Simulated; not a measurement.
## Eu4YCo10Ge5Si5: single-point calculation (part 1 of 2)

Eu4YCo10Ge5Si5 (25 atoms in the cell), computed with DFT PBE, scalar-relativistic, plane waves, PAW, spin-polarised.

The structure derives from a Materials Project entry. It belongs to a series of runs on one base structure; here: search for the state of the open shells. Figures and captions count atoms from 1; the log counts them from 0 in places.

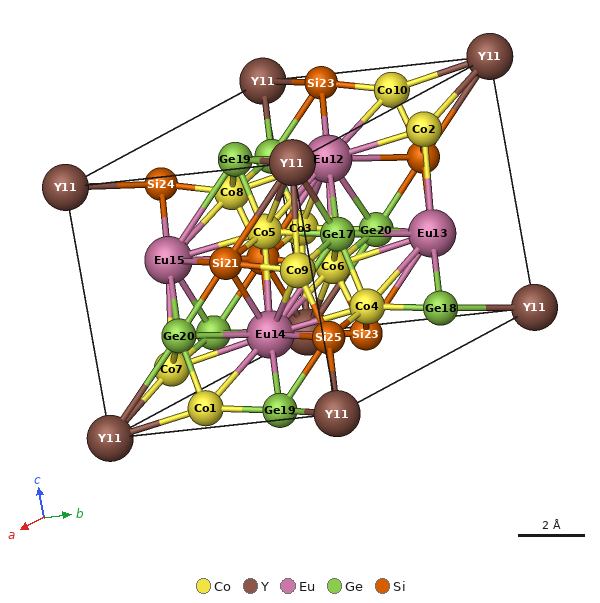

Figure 1. The structure as given in the input (ball-and-stick view of the cell of the calculation, seen at an oblique angle; atoms are numbered from 1 in the order of the input). An atom can appear more than once, as a periodic image.

The input:
```yaml
crystal:
  lattice:
    - [1.9721736561, -5.9165209682, 5.1075507553]
    - [-5.9165209682, -1.9721736561, -5.1075507553]
    - [5.9165209682, 1.9721736561, -5.1075507553]
  atoms:
    - { symbol: Co, position: [0.8991600928, 0.3420250141, 0.0439643994] }
    - { symbol: Co, position: [0.3029886626, 0.9433734142, 0.8435580423] }
    - { symbol: Co, position: [0.0972236382, 0.1421082093, 0.4421992167] }
    - { symbol: Co, position: [0.5004445114, 0.7462553177, 0.2409231285] }
    - { symbol: Co, position: [0.6972954991, 0.5446731167, 0.642045016] }
    - { symbol: Co, position: [0.296471039, 0.4392963224, 0.3456875129] }
    - { symbol: Co, position: [0.7062011588, 0.0457035935, 0.149686731] }
    - { symbol: Co, position: [0.4982230701, 0.2470617008, 0.7449169716] }
    - { symbol: Co, position: [0.8981286904, 0.8458187393, 0.5436129716] }
    - { symbol: Co, position: [0.1030815797, 0.647864965, 0.945691428] }
    - { symbol: "Y", position: [-0.0038099729, -0.0030055894, -0.0008952632] }
    - { symbol: Eu, position: [0.4014406254, 0.5984248151, 0.8017177757], spin: 6.0 }
    - { symbol: Eu, position: [0.2009388409, 0.8029089513, 0.3998727621], spin: 6.0 }
    - { symbol: Eu, position: [0.6077661772, 0.4062456687, 0.2085850579], spin: 6.0 }
    - { symbol: Eu, position: [0.8027440962, 0.2053503364, 0.6064881167], spin: 6.0 }
    - { symbol: Ge, position: [0.1977301203, 0.1665113168, 0.7678440318] }
    - { symbol: Ge, position: [0.6005344516, 0.7671285619, 0.5692081498] }
    - { symbol: Ge, position: [0.4003059413, 0.9681421275, 0.1702248932] }
    - { symbol: Ge, position: [0.8035353926, 0.5723669798, 0.9724667553] }
    - { symbol: Ge, position: [0.9986465718, 0.3750216833, 0.3712622238] }
    - { symbol: Si, position: [-0.0013334381, 0.6342027046, 0.6352787271] }
    - { symbol: Si, position: [0.3996245862, 0.2382935547, 0.4396376706] }
    - { symbol: Si, position: [0.2009109933, 0.4396188272, 0.0356900011] }
    - { symbol: Si, position: [0.5936396375, 0.0369517288, 0.8379073162] }
    - { symbol: Si, position: [0.8019066854, 0.8371537556, 0.2359664451] }
basis:
  ecutwfc: 420
kpoints:
  mp_grid: { grid: [1, 1, 1], shift: [0.0, 0.0, 0.0] }
hamiltonian:
  xc: pbe
scf:
  occupations: { method: gaussian, width: 0.05 }
output:
  forces: true
  stress: true
  eigenvalues: true
  populations: true
  hubbard: { sites: [{ species: Eu, l: f }] }
magnetization:
  spin_polarized: true
```

Command:
```bash
dft run input.yaml --threads 8 --pin off --max-ram 14336MiB --backend cpu --events-out ev --progress --plain --runs-dir out
```

The program's output:
```
Warning: where an SCF of this run starts from atoms to list the orders of its open shells, Eu (sites 11, 12, 13, 14, from 0) starts with 6.32 μB on its 4f shell, in the place of the 6.00 μB that the deck gives it: an open f shell starts with all that it can hold by Hund's first rule. To start from spheres of the given moment, type scf.initial_density.shell_occupations: []
Eu: projections on atomic orbitals take those of the free atom [Kr 4d10] 4f7 5s2 5p6 5d0 6s2, of charge +0.00 (hamiltonian.pseudopotentials.projection_atoms); the dataset's partial waves leave at most 1.0e-3 of an orbital's norm unspanned inside its sphere
Engine: dft, aarch64-unknown-linux-gnu
Pseudopotentials: kind: paw
Pseudopotential: Co, paw, valence charge 17, recommended cutoff 420 eV (normal), Co.paw
Pseudopotential: Y, paw, valence charge 11, recommended cutoff 420 eV (normal), Y.paw
Pseudopotential: Eu, paw, valence charge 17, recommended cutoff 420 eV (normal), Eu.paw
Pseudopotential: Ge, paw, valence charge 14, recommended cutoff 420 eV (normal), Ge.paw
Pseudopotential: Si, paw, valence charge 4, recommended cutoff 420 eV (normal), Si.paw
Functional definition: PBE
  parameter kappa = 0.804
  parameter beta = 0.06672455060314922
  exchange = pbe_x(kappa = kappa, mu = beta*pi^2/3)
  correlation = pbe_c(beta = beta)
Crystal: 25 atoms, lattice volume = 397.313 Å³
Basis set: ecut = 420 eV, 7773 PW (Γ), exchange–correlation on 108×108×108 points (8 copies of the dense FFT grid, shifted against one another)
Bands: 218, of which v1, the nominal top of the filled ones, is band 170 counted from 1 (169 counted from 0)
Symmetry: 1 space group operations
Space group: P1 (ITA 1), of the structure as read, at distance tolerance 7.4e-5 Å
Magnetic group: BNS 1.1 (UNI 1), of the structure as read, at distance tolerance 7.4e-5 Å
k-points: 1
Non-local potential: Co, projectors of the file, l = 0: 3, l = 1: 2, l = 2: 3, l = 3: 1
Non-local potential: Y, projectors of the file, l = 0: 3, l = 1: 2, l = 2: 2, l = 3: 1
Non-local potential: Eu, projectors of the file, l = 0: 3, l = 1: 2, l = 2: 2, l = 3: 3
Non-local potential: Ge, projectors of the file, l = 0: 2, l = 1: 2, l = 2: 3, l = 3: 1
Non-local potential: Si, projectors of the file, l = 0: 2, l = 1: 2, l = 2: 2
PAW form: soft (Blöchl's): semilocal exchange-correlation on the pseudo side does not see the compensation charge
PAW one-centre angular grid: Co, 590 points (default); XC on 64 Gauss nodes
PAW one-centre angular grid: Y, 590 points (default); XC on 64 Gauss nodes
PAW one-centre angular grid: Eu, 590 points (default); XC on 64 Gauss nodes
PAW one-centre angular grid: Ge, 590 points (default); XC on 64 Gauss nodes
PAW one-centre angular grid: Si, 110 points (default); XC on 64 Gauss nodes
Initial density: superposition of atomic densities (chi_scale 0.1, normalization cell, long waves kept (reshape's long-wave potential 0.03 eV rms))
Starting moments: Σ|m| = 24 μB on 4 of 25 sites
Initial wavefunctions: pseudopotential atomic-orbital guess
Functional: x = pbe(κ = 0.804, μ = 0.2195149727645171), c = pbe(β = 0.06672455060314922)
SCF iter   1: F=—  HF=-114835.252886 eV  |F-HF|=—  |Δ(HF+E_count)|=         —  Δρ=4.78e-2 (↑4.78e-2 ↓3.67e-2)  dr2=1.88e1  dr2_m=7.85e-1  M=24.585 μB ∫|m|=27.276 μB  β_m=0.30  ethr=3.10e-3  ⟨swp⟩=5.5  Hψ=1789  notcnv=0  defer=11
Mixer restart at iter 1: flushing history
preconditioner: auto → Kerker (q_TF=auto, 2.657 Å⁻¹)  [metal: Δε(μ)=0.010 eV  Ē_g=11.871 eV  σ=0.050 eV  W_gap=0.11  n_scr=136 (ndim 8)  ℏωp=29.4 eV  f_vac=0.000  D(μ)=67.08/eV (n_scr^D=1104)]
spin=Collinear: Kerker preconditioning applied to the charge; magnetization (m = ρ↑ − ρ↓) channel mixes plain (no charge-response kernel on spin).
SCF iter   2: F=—  HF=-114829.826081 eV  |F-HF|=—  |Δ(HF+E_count)|=    5.43e0  Δρ=3.87e-2 (↑2.65e-2 ↓3.87e-2)  dr2=7.25e0  dr2_m=3.13e0  M=22.235 μB ∫|m|=30.204 μB  β_m=0.33  ethr=3.10e-3  ⟨swp⟩=2.0  Hψ=681  notcnv=0  defer=57
preconditioner: auto → Resta (q_TF=auto, 2.657 Å⁻¹)  ε∞=7.1  [insulator: Δε(μ)=0.096 eV  Ē_g=11.864 eV  σ=0.050 eV  W_gap=0.64  n_scr=136 (ndim 8)  ℏωp=29.4 eV  f_vac=0.000  D(μ)=40.23/eV (n_scr^D=530)  ε∞_Penn≈7.1]
spin=Collinear: Resta preconditioning applied to the charge; magnetization (m = ρ↑ − ρ↓) channel mixes plain (no charge-response kernel on spin).
SCF iter   3: F=—  HF=-114835.351287 eV  |F-HF|=—  |Δ(HF+E_count)|=    5.53e0  Δρ=2.96e-2 (↑1.90e-2 ↓2.96e-2)  dr2=4.60e0  dr2_m=1.73e0  M=22.424 μB ∫|m|=30.549 μB  β_m=0.40  ethr=2.14e-3  ⟨swp⟩=2.0  Hψ=530  notcnv=0  defer=57
SCF iter   4: F=—  HF=-114841.102674 eV  |F-HF|=—  |Δ(HF+E_count)|=    5.75e0  Δρ=1.70e-2 (↑8.57e-3 ↓1.70e-2)  dr2=2.45e0  dr2_m=3.60e-1  M=22.974 μB ∫|m|=30.780 μB  β_m=0.64  ethr=1.36e-3  ⟨swp⟩=2.5  Hψ=641  notcnv=0  defer=61
SCF iter   5: F=—  HF=-114843.542728 eV  |F-HF|=—  |Δ(HF+E_count)|=    2.44e0  Δρ=7.63e-3 (↑7.63e-3 ↓6.08e-3)  dr2=5.19e-1  dr2_m=3.36e-2  M=24.010 μB ∫|m|=30.998 μB  β_m=0.60  ethr=7.23e-4  ⟨swp⟩=3.0  Hψ=661  notcnv=0  defer=61
SCF iter   6: F=—  HF=-114843.652170 eV  |F-HF|=—  |Δ(HF+E_count)|=   1.09e-1  Δρ=5.52e-3 (↑5.52e-3 ↓5.47e-3)  dr2=2.44e-1  dr2_m=1.38e-2  M=24.474 μB ∫|m|=31.019 μB  β_m=0.62  ethr=1.53e-4  ⟨swp⟩=3.0  Hψ=882  notcnv=0  defer=61
SCF iter   7: F=—  HF=-114843.696980 eV  |F-HF|=—  |Δ(HF+E_count)|=   4.48e-2  Δρ=4.77e-3 (↑2.87e-3 ↓4.77e-3)  dr2=1.27e-1  dr2_m=1.46e-2  M=24.769 μB ∫|m|=31.088 μB  β_m=0.81  ethr=7.19e-5  ⟨swp⟩=2.0  Hψ=803  notcnv=0  defer=61
SCF iter   8: F=—  HF=-114843.734397 eV  |F-HF|=—  |Δ(HF+E_count)|=   3.74e-2  Δρ=4.12e-3 (↑4.12e-3 ↓3.22e-3)  dr2=2.51e-2  dr2_m=4.39e-2  M=25.250 μB ∫|m|=31.062 μB  β_m=0.67  ethr=3.76e-5  ⟨swp⟩=2.0  Hψ=623  notcnv=0  defer=61
SCF iter   9: F=—  HF=-114843.736042 eV  |F-HF|=—  |Δ(HF+E_count)|=   1.65e-3  Δρ=4.26e-3 (↑4.26e-3 ↓2.34e-3)  dr2=1.39e-2  dr2_m=3.73e-2  M=25.471 μB ∫|m|=30.958 μB  β_m=0.27  ethr=7.40e-6  ⟨swp⟩=2.0  Hψ=802  notcnv=0  defer=61
SCF iter  10: F=—  HF=-114843.719981 eV  |F-HF|=—  |Δ(HF+E_count)|=   1.61e-2  Δρ=3.02e-3 (↑3.02e-3 ↓1.94e-3)  dr2=1.31e-2  dr2_m=2.03e-2  M=25.564 μB ∫|m|=30.796 μB  β_m=0.38  ethr=4.10e-6  ⟨swp⟩=2.0  Hψ=711  notcnv=0  defer=61
SCF iter  11: F=—  HF=-114843.718461 eV  |F-HF|=—  |Δ(HF+E_count)|=   1.52e-3  Δρ=3.14e-3 (↑3.14e-3 ↓1.41e-3)  dr2=4.21e-2  dr2_m=1.14e-2  M=26.026 μB ∫|m|=30.550 μB  β_m=0.12  ethr=3.88e-6  ⟨swp⟩=2.0  Hψ=797  notcnv=0  defer=61
SCF iter  12: F=—  HF=-114843.737665 eV  |F-HF|=—  |Δ(HF+E_count)|=   1.92e-2  Δρ=1.55e-3 (↑1.30e-3 ↓1.55e-3)  dr2=6.97e-3  dr2_m=6.06e-3  M=26.289 μB ∫|m|=30.389 μB  β_m=0.69  ethr=3.88e-6  ⟨swp⟩=2.0  Hψ=699  notcnv=0  defer=61
SCF iter  13: F=—  HF=-114843.751387 eV  |F-HF|=—  |Δ(HF+E_count)|=   1.37e-2  Δρ=1.10e-3 (↑1.06e-3 ↓1.10e-3)  dr2=4.73e-3  dr2_m=3.18e-3  M=26.740 μB ∫|m|=30.255 μB  β_m=0.85  ethr=2.06e-6  ⟨swp⟩=2.0  Hψ=758  notcnv=0  defer=61
SCF iter  14: F=—  HF=-114843.755544 eV  |F-HF|=—  |Δ(HF+E_count)|=   4.16e-3  Δρ=7.43e-4 (↑6.12e-4 ↓7.43e-4)  dr2=3.63e-3  dr2_m=7.63e-4  M=26.879 μB ∫|m|=30.265 μB  β_m=0.90  ethr=1.39e-6  ⟨swp⟩=2.0  Hψ=791  notcnv=0  defer=61
SCF iter  15: F=—  HF=-114843.756524 eV  |F-HF|=—  |Δ(HF+E_count)|=   9.80e-4  Δρ=1.37e-3 (↑9.48e-4 ↓1.37e-3)  dr2=5.50e-3  dr2_m=3.13e-3  M=26.942 μB ∫|m|=30.235 μB  β_m=0.74  ethr=1.07e-6  ⟨swp⟩=2.0  Hψ=826  notcnv=0  defer=61
SCF iter  16: F=—  HF=-114843.756337 eV  |F-HF|=—  |Δ(HF+E_count)|=   1.86e-4  Δρ=4.49e-4 (↑3.29e-4 ↓4.49e-4)  dr2=1.27e-3  dr2_m=1.54e-4  M=26.906 μB ∫|m|=30.254 μB  β_m=0.76  ethr=1.07e-6  ⟨swp⟩=2.0  Hψ=770  notcnv=0  defer=61
SCF iter  17: F=—  HF=-114843.756260 eV  |F-HF|=—  |Δ(HF+E_count)|=   7.70e-5  Δρ=2.67e-4 (↑2.67e-4 ↓2.08e-4)  dr2=2.87e-4  dr2_m=1.19e-4  M=26.897 μB ∫|m|=30.260 μB  β_m=0.69  ethr=3.73e-7  ⟨swp⟩=2.0  Hψ=771  notcnv=0  defer=61
SCF iter  18: F=—  HF=-114843.756244 eV  |F-HF|=—  |Δ(HF+E_count)|=   1.67e-5  Δρ=2.85e-4 (↑2.85e-4 ↓1.39e-4)  dr2=1.33e-4  dr2_m=1.41e-4  M=26.914 μB ∫|m|=30.254 μB  β_m=0.82  ethr=8.46e-8  ⟨swp⟩=2.0  Hψ=771  notcnv=0  defer=61
SCF iter  19: F=—  HF=-114843.756253 eV  |F-HF|=—  |Δ(HF+E_count)|=   9.08e-6  Δρ=1.03e-4 (↑9.28e-5 ↓1.03e-4)  dr2=4.80e-5  dr2_m=1.96e-5  M=26.906 μB ∫|m|=30.255 μB  β_m=0.91  ethr=3.92e-8  ⟨swp⟩=2.0  Hψ=771  notcnv=0  defer=61
SCF iter  20: F=—  HF=-114843.761678 eV  |F-HF|=—  |Δ(HF+E_count)|=   5.43e-3  Δρ=9.77e-5 (↑9.35e-5 ↓9.77e-5)  dr2=6.51e-5  dr2_m=1.05e-5  M=26.906 μB ∫|m|=30.255 μB  β_m=0.91  ethr=1.42e-8  ⟨swp⟩=2.5  Hψ=773  notcnv=0  defer=61
SCF iter  21: F=—  HF=-114843.761678 eV  |F-HF|=—  |Δ(HF+E_count)|=   1.53e-7  Δρ=9.43e-5 (↑9.09e-5 ↓9.43e-5)  dr2=8.54e-5  dr2_m=2.25e-6  M=26.905 μB ∫|m|=30.255 μB  β_m=0.70  ethr=1.42e-8  ⟨swp⟩=2.0  Hψ=776  notcnv=0  defer=61
SCF iter  22: F=—  HF=-114843.761674 eV  |F-HF|=—  |Δ(HF+E_count)|=   3.92e-6  Δρ=4.90e-5 (↑4.90e-5 ↓2.69e-5)  dr2=1.14e-5  dr2_m=1.90e-6  M=26.905 μB ∫|m|=30.254 μB  β_m=0.67  ethr=1.42e-8  ⟨swp⟩=2.0  Hψ=773  notcnv=0  defer=61
SCF iter  23: F=—  HF=-114843.761673 eV  |F-HF|=—  |Δ(HF+E_count)|=   1.14e-6  Δρ=2.06e-5 (↑1.48e-5 ↓2.06e-5)  dr2=1.41e-6  dr2_m=7.28e-7  M=26.905 μB ∫|m|=30.254 μB  β_m=0.69  ethr=3.36e-9  ⟨swp⟩=2.0  Hψ=722  notcnv=0  defer=61
SCF iter  24: F=—  HF=-114843.761673 eV  |F-HF|=—  |Δ(HF+E_count)|=   5.80e-8  Δρ=2.14e-5 (↑1.43e-5 ↓2.14e-5)  dr2=1.97e-6  dr2_m=5.84e-7  M=26.905 μB ∫|m|=30.253 μB  β_m=0.69  ethr=4.15e-10  ⟨swp⟩=2.0  Hψ=771  notcnv=0  defer=61
SCF iter  25: F=—  HF=-114843.761673 eV  |F-HF|=—  |Δ(HF+E_count)|=   9.14e-8  Δρ=1.69e-5 (↑1.69e-5 ↓1.06e-5)  dr2=1.58e-6  dr2_m=1.97e-7  M=26.905 μB ∫|m|=30.253 μB  β_m=0.67  ethr=4.15e-10  ⟨swp⟩=2.5  Hψ=777  notcnv=0  defer=61
SCF iter  26: F=—  HF=-114843.761673 eV  |F-HF|=—  |Δ(HF+E_count)|=   8.24e-9  Δρ=1.12e-5 (↑1.12e-5 ↓8.00e-6)  dr2=6.55e-7  dr2_m=1.26e-7  M=26.905 μB ∫|m|=30.253 μB  β_m=0.79  ethr=4.15e-10  ⟨swp⟩=2.0  Hψ=746  notcnv=0  defer=61
SCF iter  27: F=—  HF=-114843.761673 eV  |F-HF|=—  |Δ(HF+E_count)|=   3.93e-9  Δρ=8.74e-6 (↑8.74e-6 ↓6.38e-6)  dr2=4.37e-7  dr2_m=6.30e-8  M=26.905 μB ∫|m|=30.253 μB  β_m=0.73  ethr=1.93e-10  ⟨swp⟩=2.0  Hψ=773  notcnv=0  defer=61
SCF iter  28: F=—  HF=-114843.761673 eV  |F-HF|=—  |Δ(HF+E_count)|=   2.19e-8  Δρ=8.73e-6 (↑8.73e-6 ↓7.14e-6)  dr2=6.12e-7  dr2_m=3.76e-8  M=26.905 μB ∫|m|=30.253 μB  β_m=0.61  ethr=1.29e-10  ⟨swp⟩=2.0  Hψ=775  notcnv=0  defer=61
SCF iter  29: F=—  HF=-114843.761673 eV  |F-HF|=—  |Δ(HF+E_count)|=   3.76e-8  Δρ=3.77e-6 (↑3.36e-6 ↓3.77e-6)  dr2=1.97e-8  dr2_m=3.96e-8  M=26.905 μB ∫|m|=30.253 μB  β_m=0.80  ethr=1.29e-10  ⟨swp⟩=2.0  Hψ=676  notcnv=0  defer=61
SCF iter  30: F=—  HF=-114843.761673 eV  |F-HF|=—  |Δ(HF+E_count)|=   6.11e-9  Δρ=3.82e-6 (↑2.93e-6 ↓3.82e-6)  dr2=6.32e-8  dr2_m=1.94e-8  M=26.905 μB ∫|m|=30.253 μB  β_m=0.80  ethr=5.81e-12  ⟨swp⟩=2.5  Hψ=783  notcnv=0  defer=61
SCF iter  31: F=—  HF=-114843.761673 eV  |F-HF|=—  |Δ(HF+E_count)|=   4.13e-9  Δρ=3.31e-6 (↑3.31e-6 ↓1.27e-6)  dr2=3.50e-8  dr2_m=1.08e-8  M=26.905 μB ∫|m|=30.253 μB  β_m=0.76  ethr=5.81e-12  ⟨swp⟩=2.0  Hψ=779  notcnv=0  defer=61
SCF iter  32: F=—  HF=-114843.761673 eV  |F-HF|=—  |Δ(HF+E_count)|=   1.18e-9  Δρ=2.51e-6 (↑2.43e-6 ↓2.51e-6)  dr2=6.10e-8  dr2_m=1.54e-9  M=26.905 μB ∫|m|=30.253 μB  β_m=0.61  ethr=5.81e-12  ⟨swp⟩=2.0  Hψ=777  notcnv=0  defer=61
SCF iter  33: F=—  HF=-114843.761673 eV  |F-HF|=—  |Δ(HF+E_count)|=    0.00e0  Δρ=3.66e-6 (↑3.66e-6 ↓2.83e-6)  dr2=1.56e-7  dr2_m=1.89e-9  M=26.905 μB ∫|m|=30.253 μB  β_m=0.55  ethr=5.81e-12  ⟨swp⟩=2.0  Hψ=769  notcnv=0  defer=61
SCF iter  34: F=-114843.761673 eV  HF=-114843.761673 eV  |F-HF|=2.04e-8  |Δ(HF+E_count)|=   4.73e-9  Δρ=1.42e-6 (↑1.42e-6 ↓1.01e-6)  dr2=2.24e-8  dr2_m=6.57e-10  M=26.905 μB ∫|m|=30.253 μB  ethr=5.81e-12  ⟨swp⟩=10.5  Hψ=2017  notcnv=0
SCF 1 converged in 34 iterations: F = -114843.761673 eV  dr2 = 2.24e-8
  greatest PAW one-centre occupation: 1.000 electrons in one spin orbital (limit 2), on the Co atom at site 5 (counted from 0), in its partial waves of l = 1
```

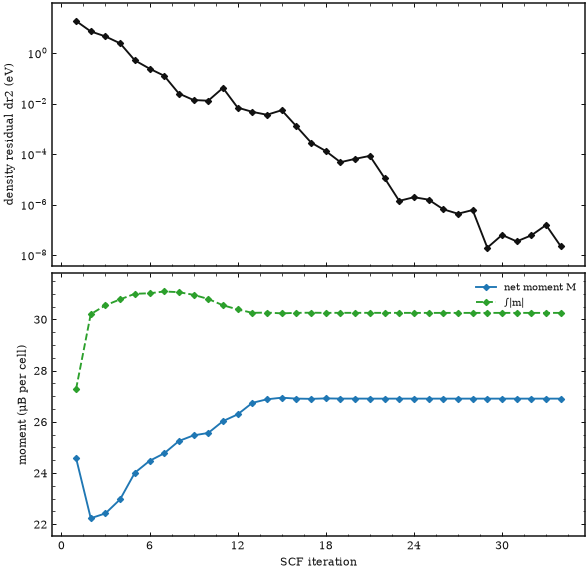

Figure 2. Convergence of the self-consistent field: density residual dr2 and magnetic moment against the SCF iteration. The residual falls unevenly and jumps up by a factor of two or more 3 times on the way down. The net moment goes from 24.6 to 26.9 μB per cell.

```
SCF converged after 34 iterations
Magnetization: 26.9052 μB (182.9526 up, 156.0474 down)
Absolute magnetization: 30.3112 μB (∫|ρ↑−ρ↓|, with the PAW one-centre terms)
Spin contamination: 1.7774 ħ² per cell (⟨S²⟩ above its minimum at these occupations)
Per-site moments (μB) at R_I (Å): [(-0.15564444731828875, 0.9328987598026136), (-0.08912055044204614, 0.898153032265096), (-0.19264983015991785, 0.9211607266060137), (-0.16801249002414662, 0.9284240118391661), (-0.14041647365763987, 0.9250987083297629), (-0.24187499770204687, 0.9177819080626997), (-0.1518891092174391, 0.9202211220463798), (-0.12166205844082009, 0.9231722746689836), (-0.14609692408035307, 0.9316063952661079), (-0.10534140912068131, 0.9269702471921114), (0.09028553304401868, 1.2612687147881418), (6.625547380085281, 1.272978457048469), (6.622308643161361, 1.2661049431028102), (6.609747679058338, 1.2484989465029694), (6.622721977581963, 1.2700958835044092), (0.002537714506572022, 0.9606143870600788), (0.0022688886525127606, 0.9531555409385828), (0.002805823004435121, 0.9556694250559432), (0.002050028930157236, 0.9707320485097678), (0.002997966122167412, 0.968765682103852), (0.006590805182680715, 0.9322738860549495), (0.00618515794027891, 0.9177819080626997), (0.00644897752190605, 0.9269702471921114), (0.006162805540613389, 0.898153032265096), (0.006124751018122219, 0.9202211220463798)]
Free energy (F): -114843.761673 eV
Harris-Foulkes:  -114843.761673 eV  (|F-HF|=2.04e-8)
Internal energy: -114843.723444 eV  (E = F + TS)
E sigma→0 (E₀):  -114843.742558 eV
Entropy (-TS):   -0.038229 eV (-1.529 meV/atom)
Fermi energy:    14.218181 eV
--- Per-component energies (eV) ---
  E_band       = -3213.031840
  E_kinetic    = 7088.460914
  E_local      = -56647.122118  (includes V_loc(G=0)·N_el)
  E_nonlocal   = 8647.967122
  E_hartree    = 24374.511131
  E_xc         = -3161.882317
  E_vxc        = -3666.797758  (∫ρ·V_xc dr)
  E_paw        = -56170.174848  (= ΣΔE_a)
  E_vpaw       = -7384.569210  (= ΣTr[D̂ρ^β])
  E_aug_tail   = 0.002290  (compensation charges beyond the density's cutoff)
  E_ewald      = -38975.485617
  E_smearing   = -0.038229  (= −TS)
  E_closure    = -0.000000  (closes the sum)
  Σ components = -114843.761673   (vs F -114843.761673, Δ=0.00e0)
```

The PBE single point behind this (25 atoms in its input) took 13 s on 8 threads of Arm Neoverse V1, with a peak memory of 0.96 GiB. The host was shared with other jobs. The program was a development build.
